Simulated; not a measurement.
# BeMgH (doublet): correlated methods under varied settings at distance Mg2–H3 = 1.921 Å

Aim: run BeMgH (doublet) at one geometry under a spread of methods and options, and see what each costs and gives.

Method: the settings change from run to run; program: unnamed code, Gaussian basis.

33 further runs of the same task are left out: 12 for a known fault of the program, 14 that didn't finish, 7 set aside as unsound or not needed.

**1. The geometry**

The geometry derives from a PBE0/def2-TZVP stationary point (not a proven minimum). One bond is set to the value named and the two fragments are kept rigid.

3 atoms, charge 0, spin multiplicity 2.

Atoms are counted from 1 here; the program's logs count them from 0.

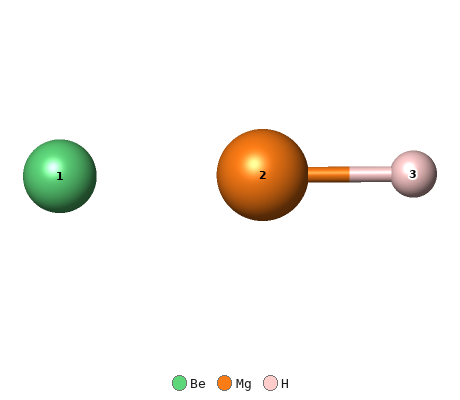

The geometry (beryllium green, magnesium orange, hydrogen pink); atoms are numbered from 1 in the order of the file.

**2. BCCD on ROHF/def2-mTZVP**

Contents of in.yaml:

```yaml
crystal:
  periodic: [false, false, false]
  atoms:
    - {symbol: Be, position_ang: [0.000000, 0.000000, 2.363476]}
    - {symbol: Mg, position_ang: [0.000000, 0.000000, -0.221238]}
    - {symbol: H, position_ang: [0.000000, 0.000000, -2.142238]}
basis:
  gaussian: {orbitals: def2-mTZVP}
magnetization: {spin_polarized: false, initial_magnetization: 1}
correlation: {method: bccd, electrons: all}
output: {forces: true}
```

On the command line:

```bash
$ dft run in.yaml --threads 1 --pin off --events-out ev --progress --plain --max-ram 2393MiB
```

The program printed, shortened:

```text
Functional definition: HF
  name "HF"
  cite "Fock, Z. Phys. 61, 126 (1930) doi:10.1007/BF01340294"
  parent pbe
[...]
329 factors; integrals over basis functions are off by at most 1.7e-4 eV
[...]
mean field -5843.06911854 eV, -214.7288295318 hartree, gradient 1.3e-6 eV, S^2 0.750000; 4 other end points of the search recorded, 0 dependent functions left out
[...]
determinant -5843.06911854 eV, -214.7288295318 hartree, with singles and doubles -5847.01842326 eV, -214.8739638032 hartree
determinant -5841.77013695 eV, -214.6810928388 hartree, with singles and doubles -5845.78345470 eV, -214.8285795460 hartree
reference -5843.06911854 eV, -214.7288295318 hartree; 9, 8 occupied and 19, 20 virtual orbitals, 329 factors
second order -3.23991894 eV of doubles, -0.01866531 eV of singles
cycle   1  -3.96138193 eV  change   -1.2e-2 eV  update   1.1e-2
[...]
cycle  14  -3.95671192 eV  change   -3.2e-8 eV  update   2.6e-7
[...]
Total energy: -5847.02583046 eV, -214.8742360130 hartree
Atom 0 at     0.000000     0.000000     2.363476 Å, force     0.000000     0.000000     0.169845 eV/Å
Atom 1 at     0.000000     0.000000    -0.221238 Å, force     0.000000     0.000000    -1.129323 eV/Å
Atom 2 at     0.000000     0.000000    -2.142238 Å, force     0.000000    -0.000000     0.959479 eV/Å
Dipole moment:    -0.000000    -0.000000     0.139763 e Å
```

Wall time 2.2 s (1 thread of AMD EPYC 7B13, shared host).

From the report: correlation -3.9567 eV; largest double amplitude 0.06.

**3. BCCD on ROHF/cc-pVDZ**

Changes to in.yaml since step 2:

```diff
@@ -7,5 +7,7 @@
 basis:
-  gaussian: {orbitals: def2-mTZVP}
+  gaussian: {orbitals: cc-pVDZ}
 magnetization: {spin_polarized: false, initial_magnetization: 1}
+hamiltonian: {pseudopotentials: {relativity: scalar}}
 correlation: {method: bccd, electrons: all}
+scf: {lower_state_search: full}
 output: {forces: true}
```

The command is unchanged.

The program printed, shortened:

```text
Functional definition: HF
  name "HF"
  cite "Fock, Z. Phys. 61, 126 (1930) doi:10.1007/BF01340294"
  parent pbe
[...]
336 factors; integrals over basis functions are off by at most 1.2e-3 eV
[...]
mean field -5850.94788432 eV, -215.0183688338 hartree, gradient 1.9e-6 eV, S^2 0.750000; 7 other end points of the search recorded, 0 dependent functions left out
[...]
determinant -5850.94788432 eV, -215.0183688338 hartree, with singles and doubles -5853.22126862 eV, -215.1019141660 hartree
determinant -5849.73395859 eV, -214.9737578860 hartree, with singles and doubles -5852.17112611 eV, -215.0633221406 hartree
reference -5850.94788432 eV, -215.0183688338 hartree; 9, 8 occupied and 28, 29 virtual orbitals, 336 factors
second order -1.56926487 eV of doubles, -0.02074076 eV of singles
cycle   1  -2.25093788 eV  change   -9.1e-2 eV  update   2.5e-2
[...]
cycle  14  -2.25871205 eV  change    2.4e-8 eV  update   4.6e-7
[...]
Total energy: -5853.20659636 eV, -215.1013749704 hartree
Relativity: scalar
Atom 0 at     0.000000     0.000000     2.363476 Å, force    -0.000000     0.000000    -0.004947 eV/Å
Atom 1 at     0.000000     0.000000    -0.221238 Å, force     0.000000     0.000000    -1.205015 eV/Å
Atom 2 at     0.000000     0.000000    -2.142238 Å, force     0.000000    -0.000000     1.209962 eV/Å
Dipole moment:     0.000000     0.000000     0.160659 e Å
```

It took 4.3 s on 1 thread of AMD EPYC 7B13, shared host.

From the report: correlation -2.2587 eV; largest double amplitude 0.05.

**4. CCSD(T) on ROHF/6-31G***

Contents of in.yaml:

```yaml
crystal:
  periodic: [false, false, false]
  atoms:
    - {symbol: Be, position_ang: [0.000000, 0.000000, 2.363476]}
    - {symbol: Mg, position_ang: [0.000000, 0.000000, -0.221238]}
    - {symbol: H, position_ang: [0.000000, 0.000000, -2.142238]}
basis:
  gaussian: {orbitals: "6-31G*"}
magnetization: {spin_polarized: false, initial_magnetization: 1}
correlation: {method: ccsd_t, electrons: all, diis_vectors: 4}
output: {forces: true}
```

Launched as before.

The program printed, shortened:

```text
Functional definition: HF
  name "HF"
  cite "Fock, Z. Phys. 61, 126 (1930) doi:10.1007/BF01340294"
  parent pbe
[...]
308 factors; integrals over basis functions are off by at most 8.3e-4 eV
[...]
mean field -5842.84308284 eV, -214.7205228730 hartree, gradient 4.5e-7 eV, S^2 0.750000; 7 other end points of the search recorded, 0 dependent functions left out
[...]
determinant -5842.84308284 eV, -214.7205228730 hartree, with singles and doubles -5845.01207724 eV, -214.8002319471 hartree
determinant -5841.59162705 eV, -214.6745327212 hartree, with singles and doubles -5843.94764498 eV, -214.7611147830 hartree
reference -5842.84308284 eV, -214.7205228730 hartree; 9, 8 occupied and 27, 28 virtual orbitals, 308 factors
second order -1.51500328 eV of doubles, -0.01884808 eV of singles
cycle   1  -2.14142207 eV  change   -1.6e-1 eV  update   2.5e-2
[...]
cycle  18  -2.16587569 eV  change    3.0e-8 eV  update   4.1e-7
perturbative correction -0.05401791 eV, -0.0019851217 hartree
[...]
Total energy: -5845.06297644 eV, -214.8021024581 hartree
Atom 0 at     0.000000     0.000000     2.363476 Å, force     0.000000     0.000000    -0.045124 eV/Å
Atom 1 at     0.000000     0.000000    -0.221238 Å, force     0.000000     0.000000    -0.967053 eV/Å
Atom 2 at     0.000000     0.000000    -2.142238 Å, force    -0.000000    -0.000000     1.012178 eV/Å
Dipole moment:    -0.000000    -0.000000     0.191991 e Å
```

It took 4.2 s on 1 thread of AMD EPYC 7B13, shared host.

From the report: correlation -2.2199 eV; T1 0.025; largest double amplitude 0.06.

**5. NEVPT2(5,6)/cc-pVDZ**

Changes to in.yaml since step 4:

```diff
@@ -7,5 +7,5 @@
 basis:
-  gaussian: {orbitals: "6-31G*"}
+  gaussian: {orbitals: cc-pVDZ}
 magnetization: {spin_polarized: false, initial_magnetization: 1}
-correlation: {method: ccsd_t, electrons: all, diis_vectors: 4}
-output: {forces: true}
+correlation: {method: sc_nevpt2, electrons: outside_noble_gas, active_space: {window: {electrons: 5, orbitals: 6}}}
+accuracy: high
```

The command is unchanged.

The program printed, shortened:

```text
Functional definition: HF
  name "HF"
  cite "Fock, Z. Phys. 61, 126 (1930) doi:10.1007/BF01340294"
  parent pbe
[...]
724 factors; integrals over basis functions are off by at most 3.2e-9 eV
[...]
mean field -5843.27324661 eV, -214.7363310999 hartree, gradient 7.5e-8 eV, S^2 0.750000; 9 other end points of the search recorded, 0 dependent functions left out
reference -5843.27324661 eV, -214.7363310999 hartree; 9, 8 occupied and 28, 29 virtual orbitals, 724 factors
state -5844.30761427 eV, -214.7743434104 hartree
state -5844.30761427 eV, -214.7743434104 hartree; corrected -5844.95653187 eV, -214.7981906925 hartree
state -5844.04570559 eV, -214.7647184440 hartree
state -5844.04570559 eV, -214.7647184440 hartree; corrected -5844.88526980 eV, -214.7955718597 hartree
state -5844.30761427 eV, -214.7743434104 hartree; corrected -5844.95653187 eV, -214.7981906925 hartree
Total energy: -5844.95653187 eV, -214.7981906925 hartree
```

Wall time 2.7 s (1 thread of AMD EPYC 7B13, shared host).

From the report: 76 determinants; active occupations 1.96, 1.92, 1.00, 0.04, 0.04, 0.04.

**6. CCSD(T)/x2c-TZVPPall**

Contents of in.yaml:

```yaml
crystal:
  periodic: [false, false, false]
  atoms:
    - {symbol: Be, position_ang: [0.000000, 0.000000, 2.363476]}
    - {symbol: Mg, position_ang: [0.000000, 0.000000, -0.221238]}
    - {symbol: H, position_ang: [0.000000, 0.000000, -2.142238]}
basis:
  gaussian: {orbitals: x2c-TZVPPall}
magnetization: {spin_polarized: false, initial_magnetization: 1}
hamiltonian: {xc: {name: B3LYP}}
correlation: {method: ccsd_t, electrons: outside_noble_gas}
output: {forces: true}
```

Same command.

The program printed, shortened:

```text
Functional definition: B3LYP
  name "B3LYP"
  cite "Stephens, Devlin, Chabalowski & Frisch, J. Phys. Chem. 98, 11623 (1994) doi:10.1021/j100096a001"
  cite "Becke, Phys. Rev. A 38, 3098 (1988) doi:10.1103/PhysRevA.38.3098"
  cite "Lee, Yang & Parr, Phys. Rev. B 37, 785 (1988) doi:10.1103/PhysRevB.37.785"
  cite "Vosko, Wilk & Nusair, Can. J. Phys. 58, 1200 (1980) doi:10.1139/p80-159"
[...]
507 factors; integrals over basis functions are off by at most 9.3e-4 eV
[...]
mean field -5868.24434676 eV, -215.6540021044 hartree, gradient 1.6e-6 eV, S^2 0.750000; 2 other end points of the search recorded, 0 dependent functions left out
[...]
6 core orbitals not correlated: weight in the atoms' cores, before any rotation towards them, 1.000 or more for the frozen orbitals, at most 0.000 for the correlated occupied ones
reference -5851.37734167 eV, -215.0341511003 hartree; 3, 2 occupied and 56, 57 virtual orbitals, 507 factors
second order -1.70093339 eV of doubles, -0.16322926 eV of singles
cycle   1  -2.24938759 eV  change   -3.8e-1 eV  update   7.0e-2
[...]
cycle  15  -2.48168482 eV  change    7.7e-7 eV  update   4.8e-7
perturbative correction -0.05008231 eV, -0.0018404910 hartree
[...]
Total energy: -5853.90910881 eV, -215.1271918265 hartree
Relativity: scalar
Atom 0 at     0.000000     0.000000     2.363476 Å, force    -0.000000     0.000000     0.040444 eV/Å
Atom 1 at     0.000000     0.000000    -0.221238 Å, force    -0.000000    -0.000000    -1.257452 eV/Å
Atom 2 at     0.000000     0.000000    -2.142238 Å, force    -0.000000     0.000000     1.217008 eV/Å
Dipole moment:     0.000000    -0.000000     0.184612 e Å
```

It took 7.5 s on 1 thread of AMD EPYC 7B13, shared host; peak memory 0.29 GiB.

From the report: correlation -2.5318 eV; T1 0.032; largest double amplitude 0.05. The orbitals are Kohn-Sham ones, so correlation energy and T1 don't compare with those on Hartree-Fock orbitals.

**7. The runs in one table**

Where basis and cores are those of an earlier FCI/cc-pVDZ run (-5845.4721 eV), and the state is the same kind, the miss against it is given.

```tsv
level	correlated	functions	energy (eV)	from FCI (meV)	time
BCCD on ROHF/def2-mTZVP	all	28	-5847.0258		2.2 s
BCCD on ROHF/cc-pVDZ (relativity set)	all	37	-5853.2066		4.3 s
CCSD(T) on ROHF/6-31G*	all	36	-5845.0630		4.2 s
NEVPT2(5,6)/cc-pVDZ	outside noble gas	37	-5844.9565	515.6	2.7 s
CCSD(T)/x2c-TZVPPall (on B3LYP orbitals)	outside noble gas	65	-5853.9091		7.5 s
```

**8. What came out**

```
quantity                                            value
    runs                                                5
quickest                   BCCD on ROHF/def2-mTZVP, 2.2 s
 slowest  CCSD(T)/x2c-TZVPPall (on B3LYP orbitals), 7.5 s
```

Total energies in different bases, with other cores or another treatment of relativity can't be set against each other. CCSD(T)/x2c-TZVPPall (on B3LYP orbitals) took 3 times as long as BCCD on ROHF/def2-mTZVP; the jobs differ in more than the method.
